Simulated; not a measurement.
Field-gradient calculation, with input and output: MgCr$_{4}$FeO$_{8}$ (charge −1) (part 1 of 3)

The run: field-gradient calculation of MgCr$_{4}$FeO$_{8}$ (14 atoms in the cell, total charge −1). Method and program: DFT, PBE, plane waves, PAW, spin-polarised.

The structure derives from a Materials Project entry. Figures and captions count atoms from 1; the log counts them from 0 in places.

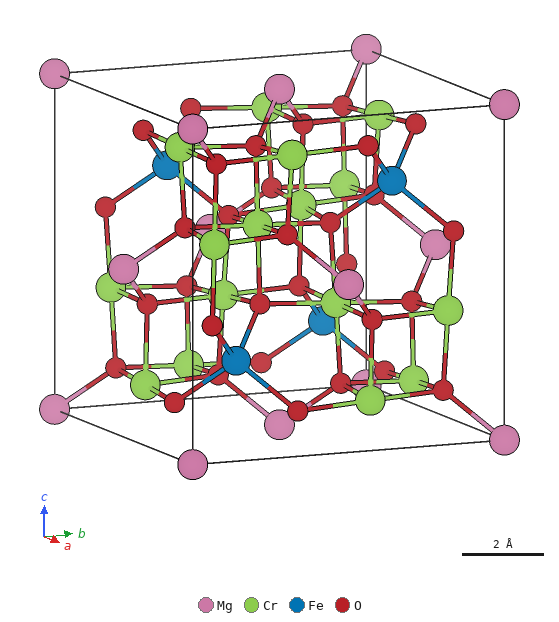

The structure (ball-and-stick view of the cell 4 times as large as that of the calculation, set on its symmetry axes, seen slightly off an axis).

Input:
```yaml
crystal:
  lattice:
    - [0.0, 4.258125, 4.258125]
    - [4.258125, 0.0, 4.258125]
    - [4.258125, 4.258125, 0.0]
  atoms:
    - { symbol: Mg, position: [0.0, 0.0, 0.0] }
    - { symbol: Cr, position: [0.6251853333, 0.6251853333, 0.6251853333], spin: 3.0 }
    - { symbol: Cr, position: [0.6251853333, 0.6251853333, 0.124444], spin: 3.0 }
    - { symbol: Cr, position: [0.6251853333, 0.124444, 0.6251853333], spin: 3.0 }
    - { symbol: Cr, position: [0.124444, 0.6251853333, 0.6251853333], spin: 3.0 }
    - { symbol: Fe, position: [0.25, 0.25, 0.25], spin: 4.0 }
    - { symbol: O, position: [0.863799, 0.863799, 0.863799] }
    - { symbol: O, position: [0.863799, 0.863799, 0.408603] }
    - { symbol: O, position: [0.863799, 0.408603, 0.863799] }
    - { symbol: O, position: [0.408603, 0.863799, 0.863799] }
    - { symbol: O, position: [0.3870706667, 0.3870706667, 0.3870706667] }
    - { symbol: O, position: [0.3870706667, 0.3870706667, 0.838788] }
    - { symbol: O, position: [0.3870706667, 0.838788, 0.3870706667] }
    - { symbol: O, position: [0.838788, 0.3870706667, 0.3870706667] }
magnetization:
  spin_polarized: true
kpoints:
  mp_grid: { grid: [7, 7, 7] }
scf:
  occupations: { method: fermi_dirac, width: 0.05 }
hamiltonian:
  xc: pbe
  pseudopotentials: { kind: paw }
output:
  forces: true
  stress: true
  populations: true
  efg:
    quadrupole_moments_barn: { Mg: 0.1994, Cr: -0.15, Fe: 0.16, O: -0.02558 }
    contact_densities: true
  write_density: true
  write_potential: true
  elf: true
  volumetric_format: npy
total_charge: -1
```

Launch command:
```bash
dft run input.yaml --threads 1 --pin off --max-ram 3072MiB --backend cpu --events-out ev --progress --plain --runs-dir out
```

Log:
```
Engine: dft, aarch64-unknown-linux-gnu
Pseudopotentials: kind: paw
Pseudopotential: Mg, paw, valence charge 10, recommended cutoff 420 eV (normal), Mg.paw
Pseudopotential: Cr, paw, valence charge 14, recommended cutoff 420 eV (normal), Cr.paw
Pseudopotential: Fe, paw, valence charge 16, recommended cutoff 420 eV (normal), Fe.paw
Pseudopotential: O, paw, valence charge 6, recommended cutoff 420 eV (normal), O.paw
Functional definition: PBE
  parameter kappa = 0.804
  parameter beta = 0.06672455060314922
  exchange = pbe_x(kappa = kappa, mu = beta*pi^2/3)
  correlation = pbe_c(beta = beta)
Crystal: 14 atoms, lattice volume = 154.413 Å³
Basis set: ecut = 420 eV, 2975 PW (Γ), exchange–correlation on 90×90×90 points (8 copies of the dense FFT grid, shifted against one another)
Bands: 89, of which v1, the nominal top of the filled ones, is band 66 counted from 1 (65 counted from 0)
Symmetry: 24 space group operations
Space group: F-43m (ITA 216), of the structure as read, at distance tolerance 5.4e-5 Å
Magnetic group: BNS 216.74 (UNI 1576), of the structure as read, at distance tolerance 5.4e-5 Å
k-points: 20 of 343 (time reversal used)
Non-local potential: Mg, projectors of the file, l = 0: 3, l = 1: 2, l = 2: 1
Non-local potential: Cr, projectors of the file, l = 0: 3, l = 1: 2, l = 2: 3, l = 3: 1
Non-local potential: Fe, projectors of the file, l = 0: 3, l = 1: 2, l = 2: 3, l = 3: 1
Non-local potential: O, projectors of the file, l = 0: 2, l = 1: 2, l = 2: 1
PAW form: soft (Blöchl's): semilocal exchange-correlation on the pseudo side does not see the compensation charge
PAW one-centre angular grid: Mg, 110 points (default); XC on 64 Gauss nodes
PAW one-centre angular grid: Cr, 590 points (default); XC on 64 Gauss nodes
PAW one-centre angular grid: Fe, 590 points (default); XC on 64 Gauss nodes
PAW one-centre angular grid: O, 110 points (default); XC on 64 Gauss nodes
Initial density: superposition of atomic densities (chi_scale 0.1, normalization cell, long waves kept (reshape's long-wave potential 0.01 eV rms))
Starting moments: Σ|m| = 16 μB on 5 of 14 sites
Initial wavefunctions: pseudopotential atomic-orbital guess
Functional: x = pbe(κ = 0.804, μ = 0.2195149727645171), c = pbe(β = 0.06672455060314922)
SCF iter   1: F=—  HF=-24449.397224 eV  |F-HF|=—  |Δ(HF+E_count)|=         —  Δρ=6.56e-2 (↑4.54e-2 ↓6.56e-2)  dr2=8.84e0  dr2_m=1.85e0  M=15.013 μB ∫|m|=15.164 μB  β_m=0.30  ethr=3.10e-3  ⟨swp⟩=6.0  Hψ=11572  notcnv=0  defer=5
Mixer restart at iter 1: flushing history
preconditioner: auto → Kerker (q_TF=auto, 2.655 Å⁻¹)  [metal: Δε(μ)=0.016 eV  Ē_g=10.837 eV  σ=0.050 eV  W_gap=0.08  n_scr=58 (ndim 8)  ℏωp=27.2 eV  f_vac=0.000  D(μ)=6.22/eV (n_scr^D=58)]
spin=Collinear: Kerker preconditioning applied to the charge; magnetization (m = ρ↑ − ρ↓) channel mixes plain (no charge-response kernel on spin).
SCF iter   2: F=—  HF=-24449.882823 eV  |F-HF|=—  |Δ(HF+E_count)|=   4.86e-1  Δρ=3.82e-2 (↑3.29e-2 ↓3.82e-2)  dr2=2.44e0  dr2_m=9.60e-1  M=15.110 μB ∫|m|=15.262 μB  β_m=0.48  ethr=3.10e-3  ⟨swp⟩=2.0  Hψ=7063  notcnv=0  defer=377
SCF iter   3: F=—  HF=-24450.191912 eV  |F-HF|=—  |Δ(HF+E_count)|=   3.09e-1  Δρ=2.38e-2 (↑1.30e-2 ↓2.38e-2)  dr2=1.26e0  dr2_m=2.61e-1  M=15.086 μB ∫|m|=15.218 μB  β_m=0.56  ethr=1.87e-3  ⟨swp⟩=2.1  Hψ=4964  notcnv=0  defer=369
SCF iter   4: F=—  HF=-24450.195093 eV  |F-HF|=—  |Δ(HF+E_count)|=   3.18e-3  Δρ=6.15e-3 (↑6.15e-3 ↓3.80e-3)  dr2=9.44e-2  dr2_m=9.52e-3  M=15.091 μB ∫|m|=15.198 μB  β_m=0.74  ethr=9.60e-4  ⟨swp⟩=2.1  Hψ=5886  notcnv=0  defer=367
SCF iter   5: F=—  HF=-24450.239581 eV  |F-HF|=—  |Δ(HF+E_count)|=   4.45e-2  Δρ=4.66e-3 (↑2.53e-3 ↓4.66e-3)  dr2=5.93e-2  dr2_m=5.90e-3  M=15.134 μB ∫|m|=15.235 μB  β_m=0.79  ethr=7.20e-5  ⟨swp⟩=2.1  Hψ=7050  notcnv=0  defer=367
SCF iter   6: F=—  HF=-24450.253948 eV  |F-HF|=—  |Δ(HF+E_count)|=   1.44e-2  Δρ=3.87e-3 (↑1.15e-3 ↓3.87e-3)  dr2=3.78e-2  dr2_m=4.18e-3  M=15.144 μB ∫|m|=15.240 μB  β_m=0.90  ethr=4.53e-5  ⟨swp⟩=2.3  Hψ=4879  notcnv=0  defer=367
SCF iter   7: F=—  HF=-24450.256910 eV  |F-HF|=—  |Δ(HF+E_count)|=   2.96e-3  Δρ=8.00e-4 (↑6.84e-4 ↓8.00e-4)  dr2=4.31e-3  dr2_m=1.38e-4  M=15.134 μB ∫|m|=15.229 μB  β_m=0.88  ethr=2.89e-5  ⟨swp⟩=2.4  Hψ=6478  notcnv=0  defer=367
SCF iter   8: F=—  HF=-24450.257144 eV  |F-HF|=—  |Δ(HF+E_count)|=   2.34e-4  Δρ=7.58e-4 (↑3.12e-4 ↓7.58e-4)  dr2=1.76e-3  dr2_m=1.50e-4  M=15.131 μB ∫|m|=15.225 μB  β_m=0.94  ethr=3.29e-6  ⟨swp⟩=2.4  Hψ=6067  notcnv=0  defer=357
SCF iter   9: F=—  HF=-24450.257511 eV  |F-HF|=—  |Δ(HF+E_count)|=   3.67e-4  Δρ=2.28e-4 (↑1.99e-4 ↓2.28e-4)  dr2=2.60e-4  dr2_m=1.24e-5  M=15.130 μB ∫|m|=15.223 μB  β_m=0.85  ethr=1.34e-6  ⟨swp⟩=2.0  Hψ=5414  notcnv=0  defer=357
SCF iter  10: F=—  HF=-24450.257472 eV  |F-HF|=—  |Δ(HF+E_count)|=   3.86e-5  Δρ=1.19e-4 (↑1.19e-4 ↓6.45e-5)  dr2=5.88e-5  dr2_m=3.87e-6  M=15.131 μB ∫|m|=15.224 μB  β_m=0.87  ethr=1.98e-7  ⟨swp⟩=2.0  Hψ=5757  notcnv=0  defer=357
SCF iter  11: F=—  HF=-24450.257701 eV  |F-HF|=—  |Δ(HF+E_count)|=   2.29e-4  Δρ=6.87e-5 (↑4.57e-5 ↓6.87e-5)  dr2=2.31e-5  dr2_m=1.28e-6  M=15.131 μB ∫|m|=15.224 μB  β_m=0.89  ethr=4.49e-8  ⟨swp⟩=2.0  Hψ=4908  notcnv=0  defer=357
SCF iter  12: F=—  HF=-24450.257698 eV  |F-HF|=—  |Δ(HF+E_count)|=   3.34e-6  Δρ=2.70e-5 (↑2.21e-5 ↓2.70e-5)  dr2=4.57e-6  dr2_m=1.97e-7  M=15.131 μB ∫|m|=15.224 μB  β_m=0.94  ethr=1.76e-8  ⟨swp⟩=2.0  Hψ=4889  notcnv=0  defer=357
SCF iter  13: F=—  HF=-24480.481085 eV  |F-HF|=—  |Δ(HF+E_count)|=         —  Δρ=3.03e-1 (↑3.03e-1 ↓2.92e-1)  dr2=2.12e-1  dr2_m=1.25e2  M=-8.090 μB ∫|m|=14.520 μB  β_m=1.00  ethr=3.49e-9  ⟨swp⟩=2.0  Hψ=5489  notcnv=0  defer=357
Mixer restart at iter 13: flushing history
SCF iter  14: F=—  HF=-24450.814646 eV  |F-HF|=—  |Δ(HF+E_count)|=    2.97e1  Δρ=3.54e-2 (↑1.11e-2 ↓3.54e-2)  dr2=8.54e-1  dr2_m=7.28e-1  M=-8.622 μB ∫|m|=15.579 μB  β_m=0.94  ethr=3.82e-5  ⟨swp⟩=3.4  Hψ=9341  notcnv=0  defer=217
SCF iter  15: F=—  HF=-24450.620808 eV  |F-HF|=—  |Δ(HF+E_count)|=   1.94e-1  Δρ=1.79e-2 (↑9.22e-3 ↓1.79e-2)  dr2=7.76e-1  dr2_m=5.01e-2  M=-8.692 μB ∫|m|=15.373 μB  β_m=0.79  ethr=3.82e-5  ⟨swp⟩=3.1  Hψ=8012  notcnv=0  defer=393
SCF iter  16: F=—  HF=-24450.474575 eV  |F-HF|=—  |Δ(HF+E_count)|=   1.46e-1  Δρ=4.49e-3 (↑2.95e-3 ↓4.49e-3)  dr2=1.82e-2  dr2_m=1.32e-2  M=-8.729 μB ∫|m|=15.571 μB  β_m=0.81  ethr=3.82e-5  ⟨swp⟩=3.1  Hψ=7648  notcnv=0  defer=383
SCF iter  17: F=—  HF=-24450.469705 eV  |F-HF|=—  |Δ(HF+E_count)|=   4.87e-3  Δρ=3.26e-3 (↑1.79e-3 ↓3.26e-3)  dr2=3.54e-2  dr2_m=2.13e-3  M=-8.775 μB ∫|m|=15.546 μB  β_m=0.71  ethr=1.39e-5  ⟨swp⟩=2.0  Hψ=6959  notcnv=0  defer=387
SCF iter  18: F=—  HF=-24450.466490 eV  |F-HF|=—  |Δ(HF+E_count)|=   3.21e-3  Δρ=8.03e-4 (↑8.03e-4 ↓6.88e-4)  dr2=5.06e-3  dr2_m=1.55e-4  M=-8.769 μB ∫|m|=15.570 μB  β_m=0.75  ethr=1.39e-5  ⟨swp⟩=2.0  Hψ=6734  notcnv=0  defer=387
SCF iter  19: F=—  HF=-24450.465604 eV  |F-HF|=—  |Δ(HF+E_count)|=   8.86e-4  Δρ=3.22e-4 (↑2.59e-4 ↓3.22e-4)  dr2=5.04e-4  dr2_m=5.63e-5  M=-8.763 μB ∫|m|=15.582 μB  β_m=0.78  ethr=3.87e-6  ⟨swp⟩=2.2  Hψ=5313  notcnv=0  defer=387
SCF iter  20: F=—  HF=-24450.465753 eV  |F-HF|=—  |Δ(HF+E_count)|=   1.49e-4  Δρ=5.96e-4 (↑1.25e-4 ↓5.96e-4)  dr2=4.37e-4  dr2_m=1.32e-4  M=-8.757 μB ∫|m|=15.593 μB  β_m=0.78  ethr=3.85e-7  ⟨swp⟩=2.4  Hψ=4974  notcnv=0  defer=387
SCF iter  21: F=—  HF=-24450.465911 eV  |F-HF|=—  |Δ(HF+E_count)|=   1.58e-4  Δρ=1.04e-4 (↑9.35e-5 ↓1.04e-4)  dr2=7.38e-5  dr2_m=1.56e-6  M=-8.756 μB ∫|m|=15.592 μB  β_m=0.77  ethr=3.33e-7  ⟨swp⟩=2.2  Hψ=6121  notcnv=0  defer=387
SCF iter  22: F=—  HF=-24450.465908 eV  |F-HF|=—  |Δ(HF+E_count)|=   3.45e-6  Δρ=9.80e-5 (↑4.51e-5 ↓9.80e-5)  dr2=3.69e-5  dr2_m=2.16e-6  M=-8.756 μB ∫|m|=15.593 μB  β_m=0.82  ethr=5.64e-8  ⟨swp⟩=2.2  Hψ=4598  notcnv=0  defer=387
SCF iter  23: F=—  HF=-24450.465908 eV  |F-HF|=—  |Δ(HF+E_count)|=   3.71e-7  Δρ=5.89e-5 (↑2.40e-5 ↓5.89e-5)  dr2=1.24e-5  dr2_m=6.88e-7  M=-8.756 μB ∫|m|=15.594 μB  β_m=0.91  ethr=2.82e-8  ⟨swp⟩=1.1  Hψ=3567  notcnv=0  defer=387
SCF iter  24: F=—  HF=-24450.465908 eV  |F-HF|=—  |Δ(HF+E_count)|=   1.70e-7  Δρ=1.23e-5 (↑8.50e-6 ↓1.23e-5)  dr2=8.71e-7  dr2_m=5.23e-8  M=-8.755 μB ∫|m|=15.595 μB  β_m=0.96  ethr=9.46e-9  ⟨swp⟩=2.4  Hψ=5017  notcnv=0  defer=387
SCF iter  25: F=—  HF=-24450.465908 eV  |F-HF|=—  |Δ(HF+E_count)|=   2.60e-8  Δρ=4.63e-6 (↑4.63e-6 ↓3.09e-6)  dr2=9.18e-8  dr2_m=8.86e-9  M=-8.756 μB ∫|m|=15.594 μB  β_m=0.98  ethr=6.65e-10  ⟨swp⟩=2.0  Hψ=4763  notcnv=0  defer=387
SCF iter  26: F=-24450.465908 eV  HF=-24450.465908 eV  |F-HF|=7.47e-8  |Δ(HF+E_count)|=   5.10e-9  Δρ=5.35e-6 (↑1.36e-6 ↓5.35e-6)  dr2=7.90e-8  dr2_m=1.00e-8  M=-8.756 μB ∫|m|=15.594 μB  ethr=7.01e-11  ⟨swp⟩=12.3  Hψ=23202  notcnv=0
SCF 1 converged in 26 iterations: F = -24450.465908 eV  dr2 = 7.90e-8
  greatest PAW one-centre occupation: 1.005 electrons in one spin orbital (limit 2), on the Fe atom at site 5 (counted from 0), in its partial waves of l = 1
WARN: an SCF from ferrimagnetic starting moments (0.00, -3.00, 3.00, -3.00, -3.00, 4.00, 0.00, 0.00, 0.00, 0.00, 0.00, 0.00, 0.00, 0.00 Bohr magnetons, atom by atom) was not made, by what the run has read of turns of its moments that order reads lower: the deck asks for what bars it, or types moments that do (magnetization.spin_polarized, in the input reference, names some of the keys), or the run goes by scf.lower_state_search: light, the default, which as a rule tries one only behind a close that has lost an order of both signs, or on which an open d or half-filled 4f shell of a PAW file has lost a moment that was set nearer to Hund's than to what is left; or, under a Hubbard U, one that names an f shell that the input leaves bare beside given moments, or a larger moment for a shell of low spin that is given one. standard, with a start from the atoms, tries one behind each close (in a relaxation, ahead of its steps or at their end). To set out from that order, type those moments (crystal.atoms[].spin; where shells were raised to Hund's moment, beside crystal.symmetry.detect: false) under scf.lower_state_search: light. The bands of the close that named these starting moments, or of the one ahead of a search that led to it (under cold or Methfessel-Paxton smearing those of the Gaussian ahead of it) read a cost of -15.39 meV for the turn to them, carried on from a small turn (-15.39 by the pairs of d shells alone)
SCF converged after 26 iterations
Magnetization: -8.7556 μB (61.1222 up, 69.8778 down)
Absolute magnetization: 15.5972 μB (∫|ρ↑−ρ↓|, with the PAW one-centre terms)
Spin contamination: 3.3467 ħ² per cell (⟨S²⟩ above its minimum at these occupations)
Per-site moments (μB) at R_I (Å): [(-0.00808118290164402, 0.828730415679388), (-2.486190826426942, 0.8386988058050895), (-2.486190826426944, 0.8386988058050895), (-2.486190826426946, 0.8386988058050895), (-2.4861908264269412, 0.8386988058050895), (2.8009848906196892, 0.8340220010941443), (-0.01954328005558642, 0.828730415679388), (-0.019543280055585997, 0.828730415679388), (-0.019543280055586174, 0.828730415679388), (-0.019543280055586084, 0.828730415679388), (0.03493221034172402, 0.8340220010941443), (0.034932210341723766, 0.8340220010941443), (0.03493221034172346, 0.8340220010941443), (0.03493221034172353, 0.8340220010941443)]
Free energy (F): -24450.465908 eV
Harris-Foulkes:  -24450.465908 eV  (|F-HF|=7.47e-8)
Internal energy: -24450.425097 eV  (E = F + TS)
E sigma→0 (E₀):  -24450.445503 eV
Entropy (-TS):   -0.040812 eV (-2.915 meV/atom)
Fermi energy:    11.992386 eV
--- Per-component energies (eV) ---
  E_band       = -1624.596929
  E_kinetic    = 3195.894168
  E_local      = -13599.309027  (includes V_loc(G=0)·N_el)
  E_nonlocal   = 1042.794575
  E_hartree    = 5488.617221
  E_xc         = -1295.335338
  E_vxc        = -1653.903932  (∫ρ·V_xc dr)
  E_paw        = -7718.662224  (= ΣΔE_a)
  E_vpaw       = -1587.333643  (= ΣTr[D̂ρ^β])
  E_aug_tail   = 0.021207  (compensation charges beyond the density's cutoff)
  E_ewald      = -11564.445679
  E_smearing   = -0.040812  (= −TS)
  E_closure    = -0.000000  (closes the sum)
  E_deformation_potential = -17.328949  (in the stress; not in F)
  Σ components = -24450.465908   (vs F -24450.465908, Δ=0.00e0)
--- Forces (eV/Å), atoms counted from 1 ---
  atom   1  Mg    -0.00000000     0.00000000     0.00000000
  atom   2  Cr    -0.36904521    -0.36904521    -0.36904521
  atom   3  Cr     0.36904521     0.36904521    -0.36904521
  atom   4  Cr     0.36904521    -0.36904521     0.36904521
  atom   5  Cr    -0.36904521     0.36904521     0.36904521
  atom   6  Fe     0.00000000    -0.00000000     0.00000000
  atom   7  O     -0.02548538    -0.02548538    -0.02548538
  atom   8  O      0.02548538     0.02548538    -0.02548538
  atom   9  O      0.02548538    -0.02548538     0.02548538
  atom  10  O     -0.02548538     0.02548538     0.02548538
  atom  11  O      0.04248595     0.04248595     0.04248595
  atom  12  O     -0.04248595    -0.04248595     0.04248595
  atom  13  O     -0.04248595     0.04248595    -0.04248595
  atom  14  O      0.04248595    -0.04248595    -0.04248595
  max |Σ_I F_I| component: 1.18e-16 eV/Å
--- Stress (GPa, compression-positive) ---
       -7.161902       0.000000      -0.000000
        0.000000      -7.161902       0.000000
       -0.000000       0.000000      -7.161902
  P = ⅓ Tr σ = -7.1619 GPa (-71.619 kbar)
```

Timing: the run behind this (14 atoms in its input) took 3.4 min on one thread of Arm Neoverse V2, with a peak memory of 0.92 GiB. The host was shared, and the program was a development build.
